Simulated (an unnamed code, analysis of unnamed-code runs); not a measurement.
# Ca_Mg (−1) in a 54-atom cell of MgO (Fm-3m)

How does the lattice of MgO (Fm-3m) respond to Ca_Mg at charge −1, and which states lie at the filling edge? The model is a cell of 54 host atoms with 1 Mg taken out and 1 Ca put in.

Program: the unnamed code. Level of theory: plane-wave PAW DFT, PBEsol; relaxation and single points of a defect supercell at fixed charge in a uniform background. Results are calculated unless marked as measured.

## Step 1: Starting point

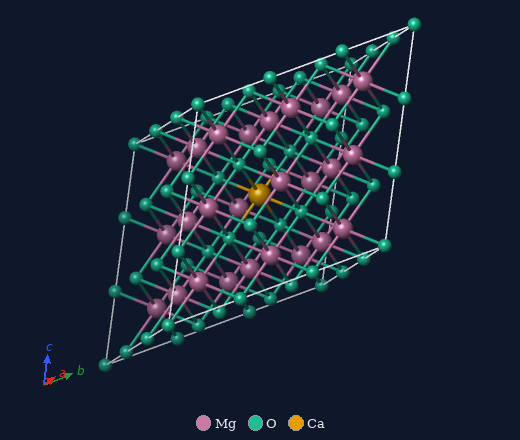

The starting structure, seen slightly off an axis (magnesium pink, oxygen teal, calcium orange). Bonds to atoms that aren't drawn are left out. Some periodic images of atoms are drawn too.

The cell holds 54 atoms: 26 Mg, 27 O and 1 Ca. Its edges and angles: a = 8.941 Å, b = 8.941 Å, c = 8.941 Å, α = 60.0°, β = 60.0°, γ = 60.0°. It derives from MgO (space group Fm-3m). Nearest the centre at fractional (0.667, 0.667, 0.333): Ca51 at 0.00 Å, O32 at 2.11 Å, O50 at 2.11 Å, O28 at 2.11 Å, O46 at 2.11 Å, O34 at 2.11 Å, O44 at 2.11 Å, Mg35 at 2.98 Å. The cell carries charge −1.

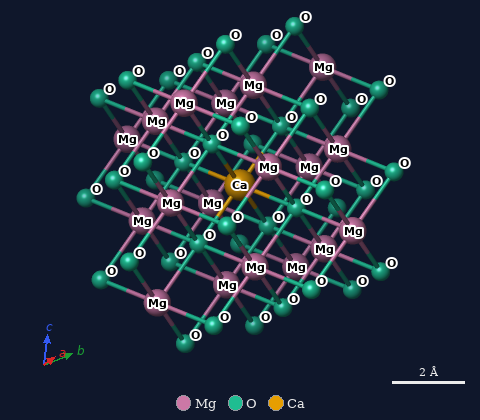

The atoms within 5 Å of the centre.

The host's dielectric constants go in as inputs: 3.24 for the electrons alone, 10.37 with the ions, from a response run on this crystal (DFPT, PBEsol) at that run's own cell.

The cell's shortest repeat is 8.9 Å.

Spin is on, and the cell's moment is fixed at 1 μB.

## Step 2: Relaxation, PBEsol

Random displacements of about 0.05 Å break the site symmetry at the start, so that the relaxation can reach a distorted minimum if there is one. Forces are taken at the zone centre alone. The cell holds 1 electron more than the neutral one, with a uniform background that keeps it neutral on the whole. The electron count is odd, so at least one spin is unpaired; this run locks the moment at 1 μB.

Contents of qm1_M1.relax_smeared/input.yaml:

```yaml
crystal:
  lattice:
    - [0.0, 6.32229854, 6.32229854]
    - [6.32229854, 0.0, 6.32229854]
    - [6.32229854, 6.32229854, 0.0]
  atoms:
    - { symbol: Mg, position: [0.0, 0.0, 0.0] }
    - { symbol: O, position: [0.16666667, 0.16666667, 0.16666667] }
    - { symbol: Mg, position: [0.0, 0.0, 0.33333333] }
    - { symbol: O, position: [0.16666667, 0.16666667, 0.5] }
    - { symbol: Mg, position: [0.0, 0.0, 0.66666667] }
    - { symbol: O, position: [0.16666667, 0.16666667, 0.83333333] }
    - { symbol: Mg, position: [0.0, 0.33333333, 0.0] }
    - { symbol: O, position: [0.16666667, 0.5, 0.16666667] }
    - { symbol: Mg, position: [0.0, 0.33333333, 0.33333333] }
    - { symbol: O, position: [0.16666667, 0.5, 0.5] }
    - { symbol: Mg, position: [0.0, 0.33333333, 0.66666667] }
    - { symbol: O, position: [0.16666667, 0.5, 0.83333333] }
    - { symbol: Mg, position: [0.0, 0.66666667, 0.0] }
    - { symbol: O, position: [0.16666667, 0.83333333, 0.16666667] }
    - { symbol: Mg, position: [0.0, 0.66666667, 0.33333333] }
    - { symbol: O, position: [0.16666667, 0.83333333, 0.5] }
    - { symbol: Mg, position: [0.0, 0.66666667, 0.66666667] }
    - { symbol: O, position: [0.16666667, 0.83333333, 0.83333333] }
    - { symbol: Mg, position: [0.33333333, 0.0, 0.0] }
    - { symbol: O, position: [0.5, 0.16666667, 0.16666667] }
    - { symbol: Mg, position: [0.33333333, 0.0, 0.33333333] }
    - { symbol: O, position: [0.5, 0.16666667, 0.5] }
    - { symbol: Mg, position: [0.33333333, 0.0, 0.66666667] }
    - { symbol: O, position: [0.5, 0.16666667, 0.83333333] }
    - { symbol: Mg, position: [0.33333333, 0.33333333, 0.0] }
    - { symbol: O, position: [0.5, 0.5, 0.16666667] }
    - { symbol: Mg, position: [0.33333333, 0.33333333, 0.33333333] }
    - { symbol: O, position: [0.5, 0.5, 0.5] }
    - { symbol: Mg, position: [0.33333333, 0.33333333, 0.66666667] }
    - { symbol: O, position: [0.5, 0.5, 0.83333333] }
    - { symbol: Mg, position: [0.33333333, 0.66666667, 0.0] }
    - { symbol: O, position: [0.5, 0.83333333, 0.16666667] }
    - { symbol: Mg, position: [0.33333333, 0.66666667, 0.33333333] }
    - { symbol: O, position: [0.5, 0.83333333, 0.5] }
    - { symbol: Mg, position: [0.33333333, 0.66666667, 0.66666667] }
    - { symbol: O, position: [0.5, 0.83333333, 0.83333333] }
    - { symbol: Mg, position: [0.66666667, 0.0, 0.0] }
    - { symbol: O, position: [0.83333333, 0.16666667, 0.16666667] }
    - { symbol: Mg, position: [0.66666667, 0.0, 0.33333333] }
    - { symbol: O, position: [0.83333333, 0.16666667, 0.5] }
    - { symbol: Mg, position: [0.66666667, 0.0, 0.66666667] }
    - { symbol: O, position: [0.83333333, 0.16666667, 0.83333333] }
    - { symbol: Mg, position: [0.66666667, 0.33333333, 0.0] }
    - { symbol: O, position: [0.83333333, 0.5, 0.16666667] }
    - { symbol: Mg, position: [0.66666667, 0.33333333, 0.33333333] }
    - { symbol: O, position: [0.83333333, 0.5, 0.5] }
    - { symbol: Mg, position: [0.66666667, 0.33333333, 0.66666667] }
    - { symbol: O, position: [0.83333333, 0.5, 0.83333333] }
    - { symbol: Mg, position: [0.66666667, 0.66666667, 0.0] }
    - { symbol: O, position: [0.83333333, 0.83333333, 0.16666667] }
    - { symbol: Ca, position: [0.66666667, 0.66666667, 0.33333333] }
    - { symbol: O, position: [0.83333333, 0.83333333, 0.5] }
    - { symbol: Mg, position: [0.66666667, 0.66666667, 0.66666667] }
    - { symbol: O, position: [0.83333333, 0.83333333, 0.83333333] }
  host:
    repeats: [3, 3, 3]
    atoms:
      - { symbol: Mg, position: [0.0, 0.0, 0.0] }
      - { symbol: O, position: [0.5, 0.5, 0.5] }
total_charge: -1
basis:
  ecutwfc: 420
  xc_grid: 2
hamiltonian:
  xc: pbesol
  pseudopotentials: { kind: paw, paw: { folder: soft_1 }, xc_functional: pbe }
kpoints:
  mp_grid: { grid: [1, 1, 1] }
magnetization:
  spin_polarized: true
  initial_magnetization: 1
  spin_locking: { lock_magnetization: hard }
scf:
  occupations: { method: fermi_dirac, width: 0.01 }
  max_iter: 60
output:
  forces: true
  charged_corrections:
    epsilon: 3.24
    static_epsilon: 10.37
    defect_position: [0.666667, 0.666667, 0.333333]
relax:
  f_tol: 0.01
  max_steps: 80
  random_displacement: { amplitude: 0.05, seed: 1635 }
checkpoint:
  write: "../qm1_M1.relax_smeared.run"
  compress: false
  write_wavefunctions: true
  write_every: 100000
```

On the command line:

```console
$ dft run input.yaml --threads 4 --pin off --max-ram 7536MiB --backend cpu --events-out ev --progress --plain --runs-dir out
```

Numbers of over 12 decimals in the logs are rounded to 6 here.

The log of the run:

```text
[... repeated set-up lines and file paths are left out, and long positions are rounded to six places ...]
Engine: dft, aarch64-unknown-linux-gnu
Pseudopotentials: kind: paw
Pseudopotential: Mg, paw, valence charge 10, recommended cutoff 420 eV (normal), soft_1/Mg.paw
Pseudopotential: O, paw, valence charge 6, recommended cutoff 420 eV (normal), soft_1/O.paw
Pseudopotential: Ca, paw, valence charge 10, recommended cutoff 420 eV (normal), soft_1/Ca.paw
Functional definition: PBEsol
  exchange = pbesol_x
  correlation = pbesol_c
Crystal: 54 atoms, lattice volume = 505.423 Å³
Basis set: ecut = 420 eV, 9841 PW (Γ), exchange–correlation on 120×120×120 points (8 copies of the dense FFT grid, shifted against one another)
Bands: 271, of which v1, the nominal top of the filled ones, is band 217 counted from 1 (216 counted from 0)
Symmetry: 1 space group operations
k-points: 1
Non-local potential: Mg, projectors of the file, l = 0: 3, l = 1: 2, l = 2: 1
Non-local potential: O, projectors of the file, l = 0: 2, l = 1: 2, l = 2: 1
Non-local potential: Ca, projectors of the file, l = 0: 3, l = 1: 2, l = 2: 2
PAW form: soft (Blöchl's): semilocal exchange-correlation on the pseudo side does not see the compensation charge
PAW frozen core: Mg, regenerated for the run's functional, and the local potential with it (the file was generated under x = pbe(κ = 0.804, μ = 0.219515), c = pbe(β = 0.066725))
PAW frozen core: O, regenerated for the run's functional, and the local potential with it (the file was generated under x = pbe(κ = 0.804, μ = 0.219515), c = pbe(β = 0.066725))
PAW frozen core: Ca, regenerated for the run's functional, and the local potential with it (the file was generated under x = pbe(κ = 0.804, μ = 0.219515), c = pbe(β = 0.066725))
PAW one-centre angular grid: Mg, 110 points (default); XC on 64 Gauss nodes
PAW one-centre angular grid: O, 110 points (default); XC on 64 Gauss nodes
PAW one-centre angular grid: Ca, 110 points (default); XC on 64 Gauss nodes
Initial density: superposition of atomic densities (chi_scale 0.1, normalization cell, long waves kept (reshape's long-wave potential 0.08 eV rms))
Starting moments: Σ|m| = 1 μB on 54 of 54 sites
Initial wavefunctions: pseudopotential atomic-orbital guess
Functional: x = pbesol(κ = 0.804, μ = 0.123457), c = pbesol(β = 0.046)
SCF iter   1: F=—  HF=-66715.300194 eV  |F-HF|=—  |Δ(HF+E_count)|=         —  Δρ=3.64e-2 (↑3.31e-2 ↓3.64e-2)  dr2=1.96e1  dr2_m=2.07e-2  M=1.000 μB ∫|m|=1.002 μB  β_m=0.30  ethr=3.10e-3  ⟨swp⟩=7.0  Hψ=2468  notcnv=0  defer=18
preconditioner: auto → Resta (q_TF=auto, 2.659 Å⁻¹)  ε∞=3.6  [insulator: Δε(μ)=0.217 eV  Ē_g=15.116 eV  σ=0.010 eV  W_gap=1.00  n_scr=168 (ndim 8)  ℏωp=24.3 eV  f_vac=0.000  D(μ)=0.00/eV (n_scr^D=0)  ε∞_Penn≈3.6]
spin=Collinear: Resta preconditioning applied to the charge; magnetization (m = ρ↑ − ρ↓) channel mixes plain (no charge-response kernel on spin).
SCF iter   2: F=—  HF=-66713.292186 eV  |F-HF|=—  |Δ(HF+E_count)|=    2.01e0  Δρ=2.46e-2 (↑2.20e-2 ↓2.46e-2)  dr2=8.48e0  dr2_m=1.03e-2  M=1.000 μB ∫|m|=1.006 μB  β_m=0.57  ethr=3.10e-3  ⟨swp⟩=3.0  Hψ=867  notcnv=0  defer=94
SCF iter   3: F=—  HF=-66713.167266 eV  |F-HF|=—  |Δ(HF+E_count)|=   1.25e-1  Δρ=6.08e-3 (↑5.87e-3 ↓6.08e-3)  dr2=5.25e-1  dr2_m=5.48e-4  M=1.000 μB ∫|m|=1.024 μB  β_m=0.64  ethr=1.96e-3  ⟨swp⟩=3.0  Hψ=1170  notcnv=0  defer=94
SCF iter   4: F=—  HF=-66713.234399 eV  |F-HF|=—  |Δ(HF+E_count)|=   6.71e-2  Δρ=1.59e-3 (↑1.53e-3 ↓1.59e-3)  dr2=4.10e-2  dr2_m=8.87e-5  M=1.000 μB ∫|m|=1.031 μB  β_m=0.69  ethr=1.21e-4  ⟨swp⟩=4.0  Hψ=1097  notcnv=0  defer=94
SCF iter   5: F=—  HF=-66713.240356 eV  |F-HF|=—  |Δ(HF+E_count)|=   5.96e-3  Δρ=5.80e-4 (↑5.80e-4 ↓5.56e-4)  dr2=4.38e-3  dr2_m=1.76e-5  M=1.000 μB ∫|m|=1.032 μB  β_m=0.69  ethr=9.47e-6  ⟨swp⟩=3.5  Hψ=701  notcnv=0  defer=94
SCF iter   6: F=—  HF=-66713.241067 eV  |F-HF|=—  |Δ(HF+E_count)|=   7.11e-4  Δρ=2.04e-4 (↑1.96e-4 ↓2.04e-4)  dr2=5.37e-4  dr2_m=2.68e-6  M=1.000 μB ∫|m|=1.032 μB  β_m=0.77  ethr=1.01e-6  ⟨swp⟩=2.5  Hψ=689  notcnv=0  defer=94
SCF iter   7: F=—  HF=-66713.240593 eV  |F-HF|=—  |Δ(HF+E_count)|=   4.73e-4  Δρ=5.89e-5 (↑5.35e-5 ↓5.89e-5)  dr2=4.39e-5  dr2_m=9.02e-8  M=1.000 μB ∫|m|=1.032 μB  β_m=0.74  ethr=1.24e-7  ⟨swp⟩=2.0  Hψ=854  notcnv=0  defer=94
SCF iter   8: F=—  HF=-66713.240589 eV  |F-HF|=—  |Δ(HF+E_count)|=   3.80e-6  Δρ=1.49e-5 (↑1.49e-5 ↓1.45e-5)  dr2=3.11e-6  dr2_m=2.16e-8  M=1.000 μB ∫|m|=1.032 μB  β_m=0.81  ethr=1.01e-8  ⟨swp⟩=2.0  Hψ=751  notcnv=0  defer=94
SCF iter   9: F=-66713.240590 eV  HF=-66713.240591 eV  |F-HF|=3.23e-7  |Δ(HF+E_count)|=   1.13e-6  Δρ=5.92e-6 (↑5.92e-6 ↓5.67e-6)  dr2=5.19e-7  dr2_m=1.10e-9  M=1.000 μB ∫|m|=1.032 μB  ethr=5.77e-10  ⟨swp⟩=3.0  Hψ=1414  notcnv=0
SCF 1 converged in 9 iterations: F = -66713.240590 eV  dr2 = 5.19e-7
  greatest PAW one-centre occupation: 1.000 electrons in one spin orbital (limit 2), on the Mg atom at site 44 (counted from 0), in its partial waves of l = 0
relax step   1: F+E_penalty+E_count = -66713.24059026 eV  Δ(F+E_penalty+E_count) = +0.000e0 eV  max|allowed force component| = 2.249e0 eV/Å  Δτ_max = 0.0000 Å  (9 SCF iters, dr2 threshold 2.50e-6 eV, accepted)
[... the SCF cycles and remarks between the steps are left out from here to the last step ...]
relax step   2: F+E_penalty+E_count = -66714.26865801 eV  Δ(F+E_penalty+E_count) = -1.028e0 eV  max|allowed force component| = 6.413e-1 eV/Å  Δτ_max = 0.0964 Å  (5 SCF iters, dr2 threshold 1.00e-4 eV, accepted)
relax step   3: F+E_penalty+E_count = -66714.61853161 eV  Δ(F+E_penalty+E_count) = -3.499e-1 eV  max|allowed force component| = 5.130e-2 eV/Å  Δτ_max = 0.0524 Å  (5 SCF iters, dr2 threshold 2.57e-5 eV, accepted)
relax step   4: F+E_penalty+E_count = -66714.61926182 eV  Δ(F+E_penalty+E_count) = -7.302e-4 eV  max|allowed force component| = 1.900e-3 eV/Å  Δτ_max = 0.0035 Å  (5 SCF iters, dr2 threshold 1.64e-7 eV, accepted)
iter 1 solved again at ethr=5.62e-12 eV; its pass at ethr=3.10e-3 eV (dr2=2.43e-8 eV) is discarded
SCF iter   1: F=—  HF=-66714.619262 eV  |F-HF|=—  |Δ(HF+E_count)|=         —  Δρ=1.47e-6 (↑1.45e-6 ↓1.47e-6)  dr2=2.51e-8  dr2_m=3.76e-11  M=1.000 μB ∫|m|=1.031 μB  β_m=0.30  ethr=5.62e-12  ⟨swp⟩=1.0  Hψ=1506  notcnv=0  defer=100
SCF iter   2: F=-66714.619262 eV  HF=-66714.619262 eV  |F-HF|=0.00e0  |Δ(HF+E_count)|=   1.38e-9  Δρ=9.07e-7 (↑8.91e-7 ↓9.07e-7)  dr2=9.18e-9  dr2_m=2.15e-11  M=1.000 μB ∫|m|=1.031 μB  ethr=5.62e-12  ⟨swp⟩=2.0  Hψ=983  notcnv=0
SCF 5 converged in 2 iterations: F = -66714.619262 eV  dr2 = 9.18e-9
relax step   5: F+E_penalty+E_count = -66714.61926183 eV  Δ(F+E_penalty+E_count) = -7.116e-9 eV  max|allowed force component| = 1.903e-3 eV/Å  Δτ_max = 0.0000 Å  (2 SCF iters, accepted)
NSCF: frozen V_eff on 1 k-points
the band table was solved once a step of the walk had ended and its energy, with any forces and stress, was formed, with the checks that follow a solve (1889 applications of the Hamiltonian). They found nothing against the state; [...]
SCF converged after 2 iterations
Magnetization: 1.0000 μB (217.0000 up, 216.0000 down)
Absolute magnetization: 1.0326 μB (∫|ρ↑−ρ↓|, with the PAW one-centre terms)
Spin contamination: 0.0002 ħ² per cell (⟨S²⟩ above its minimum at these occupations)
Per-site moments (μB) at R_I (Å): [(0.00469152, 0.834319), (0.00704387, 0.861862), (0.00684353, 0.868548), [... 51 left out ...]
Free energy (F): -66714.619262 eV
Harris-Foulkes:  -66714.619262 eV  (|F-HF|=0.00e0)
Internal energy: -66714.619262 eV  (E = F + TS)
E sigma→0 (E₀):  -66714.619262 eV
Fermi energy:    12.802792 (↑ 14.018030, ↓ 10.523311) eV
--- Per-component energies (eV) ---
  E_band       = -7623.964257
  E_kinetic    = 6776.819704
  E_local      = -44745.408206  (includes V_loc(G=0)·N_el)
  E_nonlocal   = 6589.280283
  E_hartree    = 14835.068106
  E_xc         = -2799.189400
  E_vxc        = -3600.910123  (∫ρ·V_xc dr)
  E_paw        = -12606.858345  (= ΣΔE_a)
  E_vpaw       = -2313.903357  (= ΣTr[D̂ρ^β])
  E_aug_tail   = 0.019736  (compensation charges beyond the density's cutoff)
  E_ewald      = -34766.953129
  E_core_change = 2.601989  (= ΣΔE_core)
  E_smearing   = -0.000000  (= −TS)
  E_closure    = 0.000000  (closes the sum)
  E_deformation_potential = -18.620246  (in the stress; not in F)
  Σ components = -66714.619262   (vs F -66714.619262, Δ=0.00e0)
--- Forces (eV/Å), atoms counted from 1 ---
  atom   1  Mg     0.00014048     0.00004722     0.00060515
  atom   2  O      0.00033732     0.00031482     0.00024185
  [... 25 atoms left out ...]
  atom  28  O      0.00002667    -0.00001863     0.00139187
  [... 3 atoms left out ...]
  atom  32  O     -0.00018114     0.00144276     0.00020080
  [... 1 atom left out ...]
  atom  34  O     -0.00145613    -0.00016244    -0.00009777
  atom  35  Mg     0.00062360     0.00052106    -0.00034291
  [... 8 atoms left out ...]
  atom  44  O      0.00141057     0.00013578     0.00017389
  [... 1 atom left out ...]
  atom  46  O      0.00014106    -0.00154927     0.00002174
  atom  47  Mg     0.00022442     0.00067918    -0.00083111
  [... 2 atoms left out ...]
  atom  50  O     -0.00013320    -0.00004459    -0.00189994
  atom  51  Ca     0.00008821    -0.00052982     0.00055006
  [... 1 atom left out ...]
  atom  53  Mg     0.00125233     0.00051490    -0.00047013
  [... 1 atom left out ...]
  max |Σ_I F_I| component: 1.55e-4 eV/Å
--- Charged-cell corrections in eV (Makov–Payne, q = -1.000 e, ε = 10.370) ---
  F (periodic)     = -66714.619262  (uncorrected; the corrections below are reported, never added to it)
  E_corr1          = +0.251747  (monopole, q²α_M/2εL)
  F Makov-Payne    = -66714.367515  (F + E_corr1; no measured alignment; for a localised charge, not one spread in a band: unchecked)
  no potential alignment in this run, which stands beside a crystal: run the host's input off dft write-host-input, and read the two finished runs by dft place-levels (neither reads a slab, a wire or a sheet, whose cell leaves a vacuum)
--- Band table (eV) ---
  k-point 0 ↑: bands = ["-63.8174", "-63.8140", "-63.8140", "-63.8140", [... 263 left out ...] "20.3642", "20.4138", "20.4139", "20.4139"]
  k-point 0 ↓: bands = ["-63.8122", "-63.8088", "-63.8088", "-63.8088", [... 263 left out ...] "20.4334", "20.4844", "20.4844", "20.4845"]
--- Relaxed structure (5 steps of the walk, 5 accepted, 0 SCFs on fresh bases) ---
  F+E_penalty+E_count = -66714.61926183 eV   max|allowed force component| = 1.903e-3 eV/Å
  atoms:
    - { symbol: Mg, position: [0.001285, 0.000990, -0.001356] }
    - { symbol: O, position: [0.166911, 0.166626, 0.166280] }
    [... 25 atoms left out ...]
    - { symbol: O, position: [0.492503, 0.492213, 0.507426] }
    [... 3 atoms left out ...]
    - { symbol: O, position: [0.492502, 0.841036, 0.158608] }
    [... 1 atom left out ...]
    - { symbol: O, position: [0.492507, 0.841035, 0.507423] }
    - { symbol: Mg, position: [0.330644, 0.666629, 0.669277] }
    [... 8 atoms left out ...]
    - { symbol: O, position: [0.841322, 0.492217, 0.158603] }
    [... 1 atom left out ...]
    - { symbol: O, position: [0.841330, 0.492209, 0.507422] }
    - { symbol: Mg, position: [0.666917, 0.330356, 0.669275] }
    [... 2 atoms left out ...]
    - { symbol: O, position: [0.841326, 0.841035, 0.158604] }
    - { symbol: Ca, position: [0.666913, 0.666619, 0.333022] }
    [... 1 atom left out ...]
    - { symbol: Mg, position: [0.666927, 0.666623, 0.669269] }
    [... 1 atom left out ...]
```

Wall time 27 s (4 threads of Arm Neoverse V1, shared host); peak memory 1.1 GiB.

Step by step:

| step | energy less that of the first step (eV) | largest force component (eV/Å) |
| --- | --- | --- |
| 1 | 0.0000 | 2.2491 |
| 2 | -1.0281 | 0.6413 |
| 3 | -1.3779 | 0.0513 |
| 4 | -1.3787 | 0.0019 |
| 5 | -1.3787 | 0.0019 |

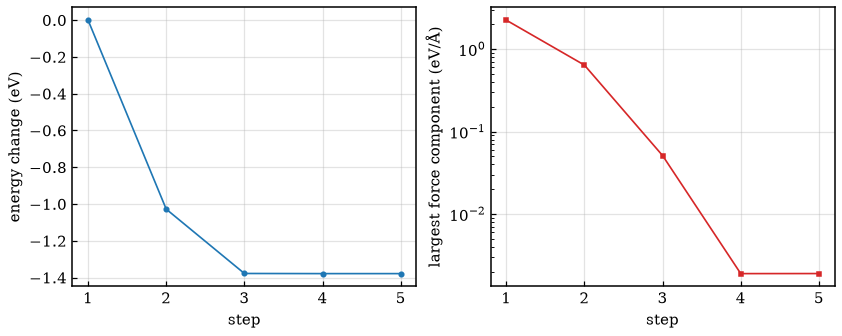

Energy and largest force along the relaxation.

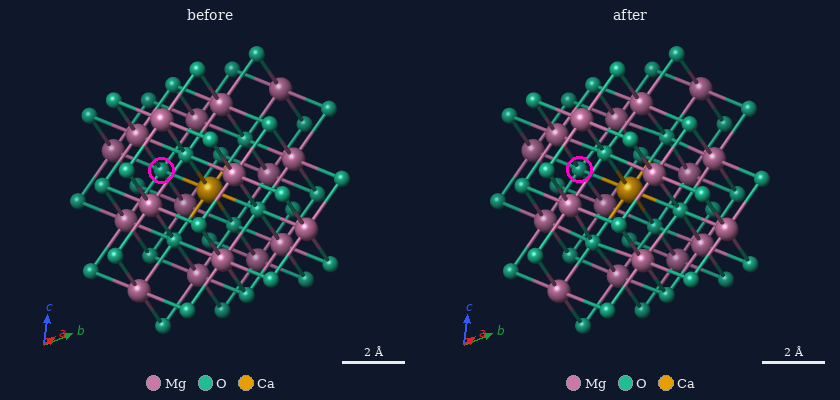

Before and after: the atoms that start within 5 Å of the centre. O28, which moves most, is ringed if it is among them.

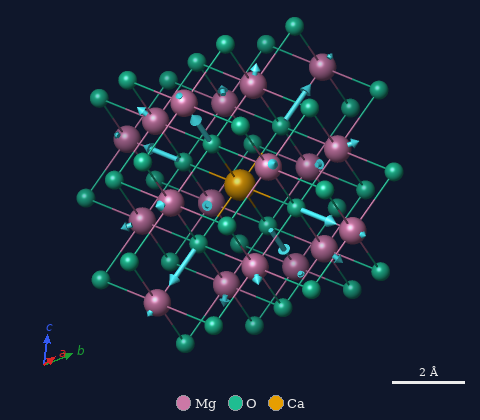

Displacements in the relaxation from the typed sites near the centre, exaggerated, the mean shift taken out; the longest in the cell stands for 0.10 Å.

The atoms that moved most (Å, from the sites as typed, ahead of the random displacement, the mean shift of all atoms taken out):

```
atom      dx      dy      dz  length
 O28   0.000   0.000  -0.098   0.098
 O46   0.000   0.098   0.000   0.098
 O34   0.098   0.000   0.000   0.098
 O50   0.000   0.000   0.098   0.098
 O32   0.000  -0.098   0.000   0.098
 O44  -0.098   0.000   0.000   0.098
Mg21   0.019  -0.019   0.000   0.026
Mg35   0.019   0.000  -0.019   0.026
```

The largest force component ends at 0.0019 eV/Å, within the tolerance of 0.01 eV/Å. The energy fell by 1.38 eV, counted from the randomly displaced start.

Neighbours of Ca51 at the end:

```csv
atom,distance (Å)
O28,2.205
O46,2.205
O34,2.205
O44,2.205
O32,2.205
O50,2.205
Mg53,3.006
Mg47,3.007
Mg9,3.007
Mg33,3.007
Mg35,3.007
Mg49,3.007
Mg45,3.007
Mg39,3.007
Mg15,3.007
Mg37,3.007
```

(Part 1 of 2 ends here.)

[Logs are printed without paths, hosts, clocks, repeated set-up lines and the standing remarks that a program may print on its own settings, such as how far it seeks lower states.]

[Hosts, paths, dates, database ids (printed as entryN), source tags and the programs' standing remarks are cut or masked in the printed files.]

[A defect's name tells the site on which it was built; relaxed atoms can leave that site.]

[For some hosts the program warned that the k-mesh of the response run may be too coarse for force constants and the static dielectric constant; such warnings are not shown here.]
